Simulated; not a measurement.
# Ni3Hg: structure types compared, part 2 of 3

Aim: relax 2 candidate structures of Ni3Hg by the same steps and rank them by energy.

DFT PBE, scalar-relativistic, plane waves, PAW. The steps go on from the part before.

## Step 3: Relaxing cell and atoms (candidate A)

The input, input.yaml:

```yaml
crystal:
  lattice:
    - [3.744911, 0.0, 0.0]
    - [0.0, 3.744911, 0.0]
    - [0.0, 0.0, 3.744911]
  atoms:
    - { symbol: Ni, position: [0.0, 0.5, 0.5], spin: 0.47 }
    - { symbol: Ni, position: [0.5, 0.0, 0.5], spin: 0.47 }
    - { symbol: Ni, position: [0.5, 0.5, 0.0], spin: 0.47 }
    - { symbol: Hg, position: [0.0, 0.0, 0.0] }
basis:
  ecutwfc: 420
kpoints:
  mp_grid: { grid: [12, 12, 12] }
hamiltonian:
  xc: pbe
scf:
  occupations: { method: gaussian, width: 0.1 }
output:
  forces: true
  stress: true
  eigenvalues: true
  populations: true
magnetization:
  spin_polarized: true
relax:
  adjacent_minimum: "off"
  f_tol: 0.01
  max_steps: 80
  cell: { stress_tol: 0.05 }
```

Command:

```console
$ dft run input.yaml --threads 1 --pin off --max-ram 2560MiB --backend cpu --events-out ev --progress --plain --runs-dir out
```

Output:

```text
Warning: RAYON_NUM_THREADS=1 ignored (pool sized by the plan → 1); use --threads N
Engine: dft, aarch64-unknown-linux-gnu
Pseudopotentials: kind: paw
Pseudopotential: Ni, paw, valence charge 18, recommended cutoff 420 eV (normal), Ni.paw
Pseudopotential: Hg, paw, valence charge 20, recommended cutoff 420 eV (normal), Hg.paw
Functional definition: PBE
  parameter kappa = 0.804
  parameter beta = 0.06672455060314922
  exchange = pbe_x(kappa = kappa, mu = beta*pi^2/3)
  correlation = pbe_c(beta = beta)
Crystal: 4 atoms, lattice volume = 52.520 Å³
Basis set: ecut = 420 eV, 1021 PW (Γ), exchange–correlation on 54×54×54 points (8 copies of the dense FFT grid, shifted against one another)
Bands: 46, of which v1, the nominal top of the filled ones, is band 37 counted from 1 (36 counted from 0)
Symmetry: 48 space group operations
Space group: Pm-3m (ITA 221), of the structure as read, at distance tolerance 3.7e-5 Å
Magnetic group: BNS 221.92 (UNI 1594), of the structure as read, at distance tolerance 3.7e-5 Å
k-points: 84 of 1728
Non-local potential: Ni, projectors of the file, l = 0: 3, l = 1: 2, l = 2: 3, l = 3: 1
Non-local potential: Hg, projectors of the file, l = 0: 3, l = 1: 2, l = 2: 2, l = 3: 1
PAW form: soft (Blöchl's): semilocal exchange-correlation on the pseudo side does not see the compensation charge
PAW one-centre angular grid: Ni, 590 points (default); XC on 64 Gauss nodes
PAW one-centre angular grid: Hg, 590 points (default); XC on 64 Gauss nodes
Initial density: superposition of atomic densities (chi_scale 0.1, normalization cell)
Starting moments: Σ|m| = 1.41 μB on 3 of 4 sites
Initial wavefunctions: pseudopotential atomic-orbital guess
Functional: x = pbe(κ = 0.804, μ = 0.2195149727645171), c = pbe(β = 0.06672455060314922)
SCF iter   1: F=—  HF=-31328.032431 eV  |F-HF|=—  |Δ(HF+E_count)|=         —  Δρ=4.05e-2 (↑4.05e-2 ↓3.69e-2)  dr2=4.97e0  dr2_m=3.84e-2  M=1.362 μB ∫|m|=1.470 μB  β_m=0.30  ethr=3.10e-3  ⟨swp⟩=4.9  Hψ=24233  notcnv=0  defer=144
Mixer restart at iter 1: flushing history
preconditioner: auto → Kerker (q_TF=auto, 2.889 Å⁻¹)  [metal: Δε(μ)=0.015 eV  Ē_g=9.251 eV  σ=0.100 eV  W_gap=0.08  n_scr=18 (ndim 8)  ℏωp=33.2 eV  f_vac=0.000  D(μ)=6.28/eV (n_scr^D=80)]
spin=Collinear: Kerker preconditioning applied to the charge; magnetization (m = ρ↑ − ρ↓) channel mixes plain (no charge-response kernel on spin).
SCF iter   2: F=—  HF=-31329.607126 eV  |F-HF|=—  |Δ(HF+E_count)|=    1.57e0  Δρ=3.06e-2 (↑3.06e-2 ↓2.79e-2)  dr2=3.04e0  dr2_m=1.60e-2  M=1.312 μB ∫|m|=1.446 μB  β_m=0.65  ethr=3.10e-3  ⟨swp⟩=2.0  Hψ=9990  notcnv=0  defer=478
SCF iter   3: F=—  HF=-31331.920676 eV  |F-HF|=—  |Δ(HF+E_count)|=    2.31e0  Δρ=1.06e-2 (↑1.06e-2 ↓9.80e-3)  dr2=2.51e-1  dr2_m=7.18e-3  M=1.142 μB ∫|m|=1.344 μB  β_m=0.78  ethr=3.10e-3  ⟨swp⟩=3.0  Hψ=13588  notcnv=0  defer=479
SCF iter   4: F=—  HF=-31331.883728 eV  |F-HF|=—  |Δ(HF+E_count)|=         —  Δρ=2.05e-2 (↑6.21e-3 ↓2.05e-2)  dr2=3.00e-1  dr2_m=2.76e-2  M=0.968 μB ∫|m|=1.152 μB  β_m=0.78  ethr=3.39e-4  ⟨swp⟩=2.2  Hψ=15428  notcnv=0  defer=476
Mixer restart at iter 4: flushing history
SCF iter   5: F=—  HF=-31332.004667 eV  |F-HF|=—  |Δ(HF+E_count)|=   1.21e-1  Δρ=3.05e-2 (↑2.36e-2 ↓3.05e-2)  dr2=7.72e-1  dr2_m=6.81e-3  M=1.110 μB ∫|m|=1.289 μB  β_m=0.48  ethr=3.39e-4  ⟨swp⟩=2.9  Hψ=16390  notcnv=0  defer=472  recentre
SCF iter   6: F=—  HF=-31331.803868 eV  |F-HF|=—  |Δ(HF+E_count)|=   2.01e-1  Δρ=3.24e-3 (↑2.36e-3 ↓3.24e-3)  dr2=1.82e-2  dr2_m=1.76e-3  M=1.025 μB ∫|m|=1.205 μB  β_m=0.77  ethr=3.39e-4  ⟨swp⟩=2.2  Hψ=14717  notcnv=0  defer=469
SCF iter   7: F=—  HF=-31331.803276 eV  |F-HF|=—  |Δ(HF+E_count)|=   5.91e-4  Δρ=3.02e-3 (↑9.80e-4 ↓3.02e-3)  dr2=4.97e-3  dr2_m=6.17e-4  M=1.068 μB ∫|m|=1.243 μB  β_m=0.89  ethr=2.46e-5  ⟨swp⟩=2.0  Hψ=10050  notcnv=0  defer=466
SCF iter   8: F=—  HF=-31331.802549 eV  |F-HF|=—  |Δ(HF+E_count)|=   7.27e-4  Δρ=4.11e-4 (↑4.11e-4 ↓2.99e-4)  dr2=2.76e-4  dr2_m=2.89e-6  M=1.069 μB ∫|m|=1.246 μB  β_m=0.94  ethr=6.72e-6  ⟨swp⟩=2.0  Hψ=10102  notcnv=0  defer=466
SCF iter   9: F=—  HF=-31331.802510 eV  |F-HF|=—  |Δ(HF+E_count)|=   3.90e-5  Δρ=2.68e-4 (↑2.68e-4 ↓2.19e-4)  dr2=9.92e-5  dr2_m=3.61e-7  M=1.070 μB ∫|m|=1.248 μB  β_m=0.91  ethr=3.73e-7  ⟨swp⟩=1.0  Hψ=7730  notcnv=0  defer=466
SCF iter  10: F=—  HF=-31331.802482 eV  |F-HF|=—  |Δ(HF+E_count)|=   2.77e-5  Δρ=7.28e-5 (↑1.56e-5 ↓7.28e-5)  dr2=2.09e-6  dr2_m=6.30e-7  M=1.073 μB ∫|m|=1.251 μB  β_m=0.96  ethr=1.34e-7  ⟨swp⟩=2.0  Hψ=9754  notcnv=0  defer=466
SCF iter  11: F=—  HF=-31331.802483 eV  |F-HF|=—  |Δ(HF+E_count)|=   6.59e-7  Δρ=3.30e-5 (↑9.87e-6 ↓3.30e-5)  dr2=6.53e-7  dr2_m=7.78e-8  M=1.074 μB ∫|m|=1.251 μB  β_m=0.98  ethr=2.82e-9  ⟨swp⟩=1.7  Hψ=9476  notcnv=0  defer=466
SCF iter  12: F=—  HF=-31331.802483 eV  |F-HF|=—  |Δ(HF+E_count)|=   5.13e-8  Δρ=2.16e-6 (↑1.82e-6 ↓2.16e-6)  dr2=6.98e-9  dr2_m=1.76e-10  M=1.074 μB ∫|m|=1.252 μB  β_m=0.99  ethr=8.82e-10  ⟨swp⟩=2.0  Hψ=9777  notcnv=0  defer=466
SCF iter  13: F=-31331.802483 eV  HF=-31331.802483 eV  |F-HF|=1.42e-9  |Δ(HF+E_count)|=  7.09e-10  Δρ=1.55e-6 (↑7.00e-7 ↓1.55e-6)  dr2=1.77e-9  dr2_m=1.03e-10  M=1.074 μB ∫|m|=1.252 μB  ethr=9.43e-12  ⟨swp⟩=8.1  Hψ=30573  notcnv=0
SCF 1 converged in 13 iterations: F = -31331.802483 eV  dr2 = 1.77e-9
relax step   1: F+E_penalty+E_count = -31331.80248306 eV  Δ(F+E_penalty+E_count) = +0.000e0 eV  max|allowed force component| = 5.542e-29 eV/Å  Δτ_max = 0.0000 Å  P = +0.883 GPa  Ω = 52.520 Å³  (13 SCF iters, dr2 threshold 1.00e-7 eV, accepted)
[... 16 lines left out ...]
relax step   2: F+E_penalty+E_count = -31331.80318966 eV  Δ(F+E_penalty+E_count) = -7.066e-4 eV  max|allowed force component| = 6.863e-29 eV/Å  Δτ_max = 0.0000 Å  P = +0.114 GPa  Ω = 52.781 Å³  energy of the carried Pulay correction = -1.019e-4 eV  (9 SCF iters, dr2 threshold 4.00e-7 eV, accepted)
[... 11 lines left out ...]
relax step   3: F+E_penalty+E_count = -31331.80318839 eV  Δ(F+E_penalty+E_count) = +1.270e-6 eV  max|allowed force component| = 1.617e-29 eV/Å  Δτ_max = 0.0000 Å  P = +0.001 GPa  Ω = 52.820 Å³  energy of the carried Pulay correction = -1.170e-4 eV  (7 SCF iters, dr2 threshold 3.23e-8 eV, accepted)
[... 14 lines left out ...]
relax step   4: F+E_penalty+E_count = -31331.80330289 eV  Δ(F+E_penalty+E_count) = -1.145e-4 eV  max|allowed force component| = 1.144e-29 eV/Å  Δτ_max = 0.0000 Å  P = -0.003 GPa  Ω = 52.820 Å³  stress off target by 2.78e-3 GPa  SCF on the basis re-selected at this cell (its energy is not comparable with the rows above)  (10 SCF iters)
basis re-selected at this cell: Δ(F+E_penalty+E_count) = -1.145e-4 eV, ΔP = -0.004 GPa vs the last step (what re-selecting the basis moved, of the pressure what is left beyond the Pulay correction that the steps carried, after the strain that the cell walked since its last selection, with what the two solves' SCF thresholds leave and, on support functions, any second-order correction that the steps lacked; it is no measure of the basis error at this ecutwfc). This SCF's stress stands 2.78e-3 GPa from its target on what of the cell is left free (relax.cell.stress_tol is 5.00e-2 GPa) and its largest allowed force component is 1.14e-29 eV/Å (relax.f_tol is 1.00e-2 eV/Å): within both
SCF converged after 10 iterations
Magnetization: 1.0876 μB (37.5438 up, 36.4562 down)
Absolute magnetization: 1.2692 μB (∫|ρ↑−ρ↓|, with the PAW one-centre terms)
Spin contamination: 0.0132 ħ² per cell (⟨S²⟩ above its minimum at these occupations)
Per-site moments (μB) at R_I (Å): [(0.38821932361569106, 1.0943958340190363), (0.38821932361569067, 1.0943958340190363), (0.38821932361569106, 1.0943958340190363), (-0.00601103846619202, 1.0943958340190363)]
Free energy (F): -31331.803303 eV
Harris-Foulkes:  -31331.803303 eV  (|F-HF|=0.00e0)
Internal energy: -31331.779485 eV  (E = F + TS)
E sigma→0 (E₀):  -31331.791394 eV
Entropy (-TS):   -0.023818 eV (-5.954 meV/atom)
Fermi energy:    18.028114 eV
--- Per-component energies (eV) ---
  E_band       = -1168.188076
  E_kinetic    = 1453.244845
  E_local      = -12816.502253  (includes V_loc(G=0)·N_el)
  E_nonlocal   = 1993.075854
  E_hartree    = 5415.617639
  E_xc         = -473.920351
  E_vxc        = -589.275844  (∫ρ·V_xc dr)
  E_paw        = -14845.892859  (= ΣΔE_a)
  E_vpaw       = -2039.968109  (= ΣTr[D̂ρ^β])
  E_aug_tail   = 0.002271  (compensation charges beyond the density's cutoff)
  E_ewald      = -12057.404631
  E_smearing   = -0.023818  (= −TS)
  E_closure    = -0.000000  (closes the sum)
  Σ components = -31331.803303   (vs F -31331.803303, Δ=0.00e0)
--- Forces (eV/Å), atoms counted from 1 ---
  atom   1  Ni     0.00000000    -0.00000000    -0.00000000
  atom   2  Ni    -0.00000000     0.00000000     0.00000000
  atom   3  Ni    -0.00000000    -0.00000000     0.00000000
  atom   4  Hg    -0.00000000     0.00000000     0.00000000
  max |Σ_I F_I| component: 2.04e-29 eV/Å
--- Stress (GPa, compression-positive) ---
       -0.002780       0.000000      -0.000000
        0.000000      -0.002780      -0.000000
       -0.000000      -0.000000      -0.002780
  P = ⅓ Tr σ = -0.0028 GPa (-0.028 kbar)
--- Band table (eV; the first three rows and the last of 168) ---
  k-point 0 ↑: bands = ["-97.2549", "-84.9172", "-84.9034", "-84.9034", "-45.6976", "-45.6976", "-45.6976", "-45.3599", "-45.3599", "-45.3599", "-45.2947", "-45.2947", "-45.2947", "-45.2749", "-45.2749", "-45.2749", "8.3498", "9.8979", "9.8979", "10.4882", "10.4882", "10.4882", "14.2878", "15.6129", "15.6129", "15.6129", "16.2104", "16.2104", "17.2872", "17.2872", "17.2872", "17.5030", "17.5030", "17.6831", "17.7731", "17.7731", "17.7731", "19.4305", "19.4305", "19.4305", "24.1765", "25.9526", "25.9526", "29.5603", "29.5603", "29.5603"]
[... 3 lines left out ...]
--- Relaxed structure (3 steps of the walk, 3 accepted, 1 SCFs on fresh bases) ---
  F+E_penalty+E_count = -31331.80330289 eV   max|allowed force component| = 1.144e-29 eV/Å   (the final SCF, on the basis selected at the relaxed cell)
  cell:  # Å, volume = 52.8198 Å³
    - [3.7520228632105113, -2.8888949165808538e-34, -1.6049416203226965e-35]
    - [-2.8888949165808538e-34, 3.7520228632105113, 0.0]
    - [-1.6049416203226965e-35, 0.0, 3.7520228632105113]
  atoms:
    - { symbol: Ni, position: [-2.5529812021498125e-37, 0.5, 0.5] }
    - { symbol: Ni, position: [0.5, 1.862420712985319e-37, 0.5] }
    - { symbol: Ni, position: [0.5, 0.5, -3.3481720702319673e-38] }
    - { symbol: Hg, position: [-2.5529811999281745e-37, -4.812997349767842e-38, 3.3481720700371066e-38] }
--- Löwdin populations: 4 sites ---
  site symbol       q [e]    m [muB]
     0     Ni     17.9187     0.3817
     1     Ni     17.9187     0.3817
     2     Ni     17.9187     0.3817
     3     Hg     19.1576     0.0119
  spilling = 0.014681 (of n_electrons = 74.000000)
```

It took 2 min on 1 thread of Arm Neoverse V2, shared host; peak memory 0.56 GiB.

Step by step:

| step | E - E(step 1) (eV/cell) | largest force component (eV/Å) | pressure (GPa) | volume (Å³) |
| --- | --- | --- | --- | --- |
| 1 | 0.0000 | 0.0000 | 0.88 | 52.52 |
| 2 | -0.0007 | 0.0000 | 0.11 | 52.78 |
| 3 | -0.0007 | 0.0000 | 0.00 | 52.82 |
| 4 | -0.0008 | 0.0000 | 0.00 | 52.82 |

Step 1 is the start. Step 4 repeats the geometry before it on a plane-wave basis chosen anew for that cell, so its energy need not be comparable with the rows above.

|  | before | after | change |
| --- | --- | --- | --- |
| a (Å) | 3.745 | 3.752 | +0.2 % |
| b (Å) | 3.745 | 3.752 | +0.2 % |
| c (Å) | 3.745 | 3.752 | +0.2 % |
| volume (Å³/atom) | 13.13 | 13.20 | +0.6 % |
| shortest distance (Å) | 2.648 | 2.653 | +0.2 % |
| space group (0.01 Å) | Pm-3m | Pm-3m | same |

Forces and stress were held to the start's 48 operations: a distortion of lower symmetry was not tested.

By site:

| atom | moment in the atom's sphere (μB) | Löwdin electrons |
| --- | --- | --- |
| Ni1 | 0.39 | 17.92 |
| Ni2 | 0.39 | 17.92 |
| Ni3 | 0.39 | 17.92 |
| Hg4 | -0.01 | 19.16 |

The Löwdin counts miss 1.09 of the 74 electrons, which the atomic orbitals do not span, so they are no charges.

## Step 4: Candidate B: BiF3 (D0_3) type (Fm-3m, No. 225)

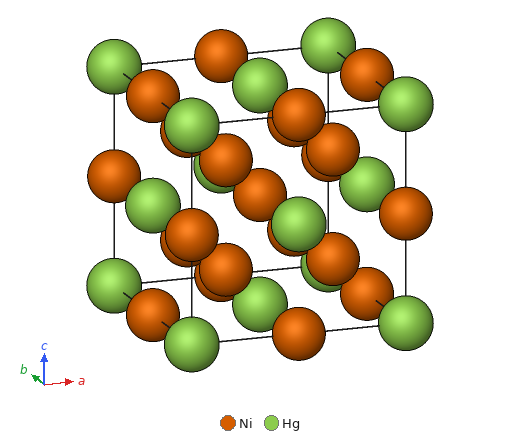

The start of candidate B, seen slightly off an axis (nickel orange, mercury green); 1×1×1 cells, with atoms on the faces drawn twice.

```xyz
4
Lattice="0.0000 3.0427 3.0427 3.0427 0.0000 3.0427 3.0427 3.0427 0.0000" Properties=species:S:1:pos:R:3 pbc="T T T"
Ni    3.0427    3.0427    3.0427
Ni    1.5213    1.5213    1.5213
Ni    4.5640    4.5640    4.5640
Hg    0.0000    0.0000    0.0000
```

## Step 5: Probe: one point at the start (candidate B)

The input, input.yaml:

```yaml
crystal:
  lattice:
    - [0.0, 3.0426551913, 3.0426551913]
    - [3.0426551913, 0.0, 3.0426551913]
    - [3.0426551913, 3.0426551913, 0.0]
  atoms:
    - { symbol: Ni, position: [0.5, 0.5, 0.5], spin: 2.0 }
    - { symbol: Ni, position: [0.25, 0.25, 0.25], spin: 2.0 }
    - { symbol: Ni, position: [0.75, 0.75, 0.75], spin: 2.0 }
    - { symbol: Hg, position: [0.0, 0.0, 0.0] }
basis:
  ecutwfc: 420
kpoints:
  mp_grid: { grid: [6, 6, 6] }
hamiltonian:
  xc: pbe
scf:
  occupations: { method: gaussian, width: 0.1 }
  lower_state_search: "off"
output:
  forces: true
  stress: true
  eigenvalues: true
  populations: true
magnetization:
  spin_polarized: true
```

Command:

```console
$ dft run input.yaml --threads 1 --pin off --max-ram 2560MiB --backend cpu --events-out ev --progress --plain --runs-dir out
```

Output (excerpt; [...] marks lines left out):

```text
[...]
SCF converged after 16 iterations
Magnetization: 1.0826 μB (37.5413 up, 36.4587 down)
Absolute magnetization: 1.2600 μB (∫|ρ↑−ρ↓|, with the PAW one-centre terms)
Spin contamination: 0.0202 ħ² per cell (⟨S²⟩ above its minimum at these occupations)
[...]
       -7.724133      -0.000000      -0.000000
        0.000000      -7.724133      -0.000000
        0.000000      -0.000000      -7.724133
  P = ⅓ Tr σ = -7.7241 GPa (-77.241 kbar)
--- Band table (eV; the first three rows and the last of 32) ---
[...]
--- Löwdin populations: 4 sites ---
  site symbol       q [e]    m [muB]
     0     Ni     17.8634     0.5459
     1     Ni     17.9112     0.2996
     2     Ni     17.9112     0.2996
     3     Hg     19.2042    -0.0006
  spilling = 0.014999 (of n_electrons = 74.000000)
```

Run time: 7.5 s. Hardware: 1 thread of Arm Neoverse V2, shared host; peak memory 0.36 GiB.

Site by site:

| atom | moment in the atom's sphere (μB) | Löwdin electrons |
| --- | --- | --- |
| Ni1 | 0.54 | 17.86 |
| Ni2 | 0.31 | 17.91 |
| Ni3 | 0.31 | 17.91 |
| Hg4 | 0.00 | 19.20 |

The Löwdin counts miss 1.11 of the 74 electrons, which the atomic orbitals do not span, so they are no charges.

From the probe: pressure -7.7 GPa, largest force 0.00 eV/Å, gap on this mesh none (metal). With stress or forces this large, a rough relaxation on a coarse mesh goes ahead of the careful one.

(Part 2 of 3 ends here.)
